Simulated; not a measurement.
**Single-point calculation, with input and output: ZnSe**

The run: single-point calculation of ZnSe (F-43m, 2 atoms in the cell). Method and program: DFT PBE, scalar-relativistic, plane waves, PAW, no spin polarisation.

The structure derives from an entry of the Crystallography Open Database. It belongs to a series of runs on one base structure; here: the second end member.

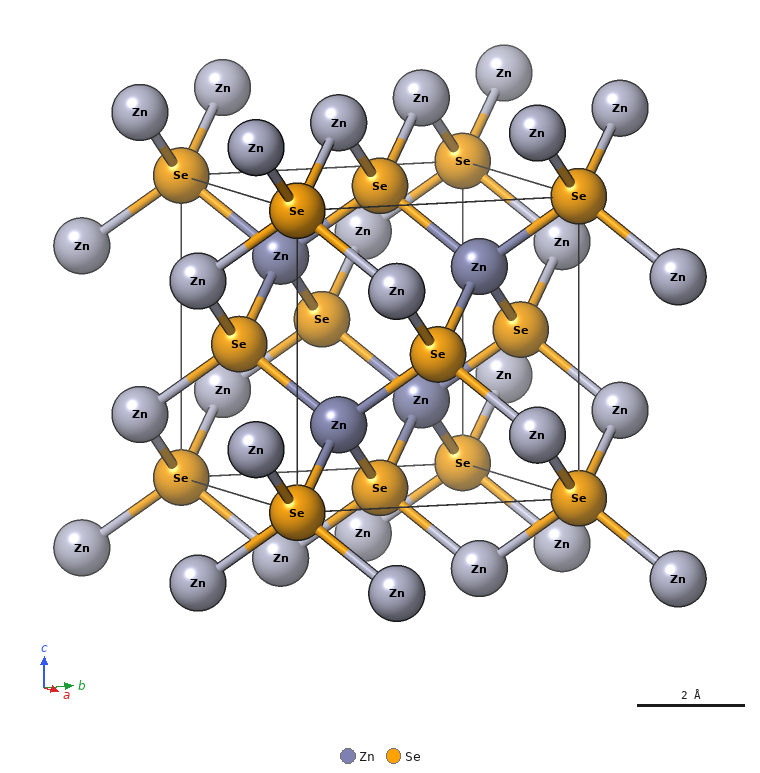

*The structure (ball-and-stick view of the cell 4 times as large as that of the calculation, set on its symmetry axes, seen slightly off an axis; neighbours outside the cell are drawn fainter).*

Near neighbours in the crystal (not all of them lie inside the picture): Zn has 4 Se at 2.47 Å; Se has 4 Zn at 2.47 Å.

**Input**
```yaml
crystal:
  lattice:
    - [0.0, 2.8542312864, 2.8542312864]
    - [2.8542312864, 0.0, 2.8542312864]
    - [2.8542312864, 2.8542312864, 0.0]
  atoms:
    - { symbol: Zn, position: [0.25, 0.25, 0.25] }
    - { symbol: Se, position: [0.0, 0.0, 0.0] }
basis:
  ecutwfc: 420
kpoints:
  mp_grid: { grid: [6, 6, 6] }
hamiltonian:
  xc: pbe
scf:
  occupations: { method: gaussian, width: 0.1 }
output:
  forces: true
  stress: true
  eigenvalues: true
```

Launch command:
```bash
dft run input.yaml --threads 2 --pin off --max-ram 5120MiB --backend cpu --events-out ev --progress --plain --runs-dir out
```

**What the program printed**
```
Engine: dft, x86_64-unknown-linux-gnu
Pseudopotentials: kind: paw
Pseudopotential: Zn, paw, valence charge 12, recommended cutoff 420 eV (normal), Zn.paw
Pseudopotential: Se, paw, valence charge 16, recommended cutoff 420 eV (normal), Se.paw
Functional definition: PBE
  parameter kappa = 0.804
  parameter beta = 0.06672455060314922
  exchange = pbe_x(kappa = kappa, mu = beta*pi^2/3)
  correlation = pbe_c(beta = beta)
Crystal: 2 atoms, lattice volume = 46.505 Å³
Basis set: ecut = 420 eV, 893 PW (Γ), exchange–correlation on 54×54×54 points (8 copies of the dense FFT grid, shifted against one another)
Bands: 18, of which v1, the nominal top of the filled ones, is band 14 counted from 1 (13 counted from 0)
Symmetry: 24 space group operations
Space group: F-43m (ITA 216), of the structure as read, at distance tolerance 3.6e-5 Å
k-points: 16 of 216 (time reversal used)
Non-local potential: Zn, projectors of the file, l = 0: 2, l = 1: 2, l = 2: 3, l = 3: 1
Non-local potential: Se, projectors of the file, l = 0: 2, l = 1: 2, l = 2: 3, l = 3: 1
PAW form: soft (Blöchl's): semilocal exchange-correlation on the pseudo side does not see the compensation charge
PAW one-centre angular grid: Zn, 590 points (default); XC on 64 Gauss nodes
PAW one-centre angular grid: Se, 590 points (default); XC on 64 Gauss nodes
Initial density: superposition of atomic densities (neutral atoms: chi_scale 0, normalization atom), corrected by the library's trained network
Initial wavefunctions: pseudopotential atomic-orbital guess
Functional: x = pbe(κ = 0.804, μ = 0.2195149727645171), c = pbe(β = 0.06672455060314922)
SCF iter   1: F=—  HF=-8789.530058 eV  |F-HF|=—  |Δ(HF+E_count)|=         —  Δρ=6.51e-4  dr2=3.08e-4  ethr=1.77e-3  ⟨swp⟩=5.2  Hψ=1430  notcnv=0
preconditioner: auto → none  [insulator: Δε(μ)=1.195 eV  Ē_g=11.813 eV  σ=0.100 eV  W_gap=1.00  n_scr=14 (ndim 8)  ℏωp=23.1 eV  f_vac=0.126  D(μ)=0.00/eV (n_scr^D=0)  ε∞_Penn≈4.8]
SCF iter   2: F=—  HF=-8789.529934 eV  |F-HF|=—  |Δ(HF+E_count)|=   1.24e-4  Δρ=3.40e-4  dr2=2.72e-5  ethr=1.10e-6  ⟨swp⟩=2.6  Hψ=560  notcnv=0
SCF iter   3: F=—  HF=-8789.529947 eV  |F-HF|=—  |Δ(HF+E_count)|=   1.36e-5  Δρ=1.57e-4  dr2=7.00e-6  ethr=9.71e-8  ⟨swp⟩=2.0  Hψ=416  notcnv=0
SCF iter   4: F=—  HF=-8789.529950 eV  |F-HF|=—  |Δ(HF+E_count)|=   2.94e-6  Δρ=6.55e-5  dr2=7.61e-7  ethr=2.50e-8  ⟨swp⟩=2.0  Hψ=416  notcnv=0
iter 5 did not close the SCF: its close was put off for the readings that it lacked (scf_convergence_deferred on its scf_iter line)
SCF iter   5: F=-8789.529954 eV  HF=-8789.529954 eV  |F-HF|=2.05e-8  |Δ(HF+E_count)|=   3.98e-6  Δρ=7.34e-6  dr2=3.29e-8  ethr=2.72e-9  ⟨swp⟩=2.0  Hψ=432  notcnv=0
SCF iter   6: F=-8789.529954 eV  HF=-8789.529954 eV  |F-HF|=3.85e-9  |Δ(HF+E_count)|=   4.32e-8  Δρ=3.39e-6  dr2=5.67e-9  ethr=1.18e-10  ⟨swp⟩=2.1  Hψ=1093  notcnv=0
SCF 1 converged in 6 iterations: F = -8789.529954 eV  dr2 = 5.67e-9
  greatest PAW one-centre occupation: 1.000 electrons in one spin orbital (limit 2), on the Se atom at site 1 (counted from 0), in its partial waves of l = 2
SCF converged after 6 iterations
Free energy (F): -8789.529954 eV
Harris-Foulkes:  -8789.529954 eV  (|F-HF|=3.85e-9)
Internal energy: -8789.529954 eV  (E = F + TS)
E sigma→0 (E₀):  -8789.529954 eV
Fermi energy:    7.094708 eV
--- Per-component energies (eV) ---
  E_band       = -387.854320
  E_kinetic    = 249.660703
  E_local      = -4423.369961  (includes V_loc(G=0)·N_el)
  E_nonlocal   = 18.581586
  E_hartree    = 2047.904333
  E_xc         = -241.208990
  E_vxc        = -149.897604  (∫ρ·V_xc dr)
  E_paw        = -3739.630998  (= ΣΔE_a)
  E_vpaw       = -178.633329  (= ΣTr[D̂ρ^β])
  E_aug_tail   = -0.000956  (compensation charges beyond the density's cutoff)
  E_ewald      = -2701.465670
  E_smearing   = -0.000000  (= −TS)
  E_closure    = -0.000000  (closes the sum)
  Σ components = -8789.529954   (vs F -8789.529954, Δ=0.00e0)
--- Forces (eV/Å), atoms counted from 1 ---
  atom   1  Zn    -0.00000000     0.00000000     0.00000000
  atom   2  Se     0.00000000    -0.00000000     0.00000000
  max |Σ_I F_I| component: 2.08e-16 eV/Å
--- Stress (GPa, compression-positive) ---
        0.765923      -0.000000      -0.000000
        0.000000       0.765923       0.000000
        0.000000       0.000000       0.765923
  P = ⅓ Tr σ = 0.7659 GPa (7.659 kbar)
--- Band table (eV; the first three rows and the last of 16) ---
  k-point 0: bands = ["-40.3132", "-40.3132", "-40.3132", "-40.3092", "-40.3092", "-6.6359", "0.0226", "0.0226", "0.0226", "0.3740", "0.3740", "6.4897", "6.4897", "6.4897", "7.6907", "12.3038", "12.3038", "12.3038"]
  k-point 1: bands = ["-40.3132", "-40.3132", "-40.3132", "-40.3092", "-40.3092", "-6.4687", "0.0410", "0.0479", "0.0479", "0.3724", "0.3724", "4.6111", "6.2469", "6.2469", "8.9643", "12.3403", "12.6951", "12.6951"]
  k-point 2: bands = ["-40.3132", "-40.3131", "-40.3131", "-40.3091", "-40.3091", "-6.0951", "0.0906", "0.0906", "0.1949", "0.3802", "0.3802", "2.5160", "5.8343", "5.8343", "9.1255", "12.9683", "12.9683", "13.9725"]
  k-point 15: bands = ["-40.3133", "-40.3130", "-40.3129", "-40.3092", "-40.3090", "-5.6242", "0.1223", "0.2277", "0.2986", "0.3879", "0.6302", "1.8865", "3.9510", "4.0315", "10.9754", "11.2462", "14.6887", "15.0405"]
```

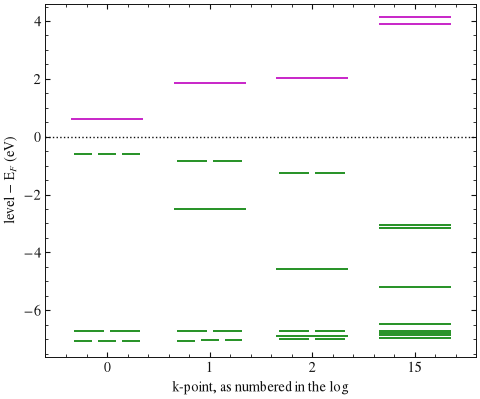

*Kohn–Sham levels near the Fermi level (dotted) at the few k-points that the log prints; levels within 0.02 eV of each other stand side by side.*

Among these points the highest filled and lowest empty levels are 1.20 eV apart, which is the gap on the mesh.

**Summary**

| quantity | value |
| --- | --- |
| outcome | converged |
| space group (tolerance 0.01 Å) | F-43m (216) |
| electrons treated | 28 |
| free energy | −8789.5300 eV |
| Fermi energy | 7.095 eV |
| gap on the k-point mesh | 1.20 eV |
| pressure | 0.77 GPa |
| largest force (length of the vector) | under 0.001 eV/Å |
| hardware | 2 threads of Intel Xeon @ 2.50GHz (Skylake/Cascade Lake), 64 GiB of memory available, shared host |
| wall time | 0.95 s (CPU time 1.6 s) |
| peak memory | 0.37 GiB |
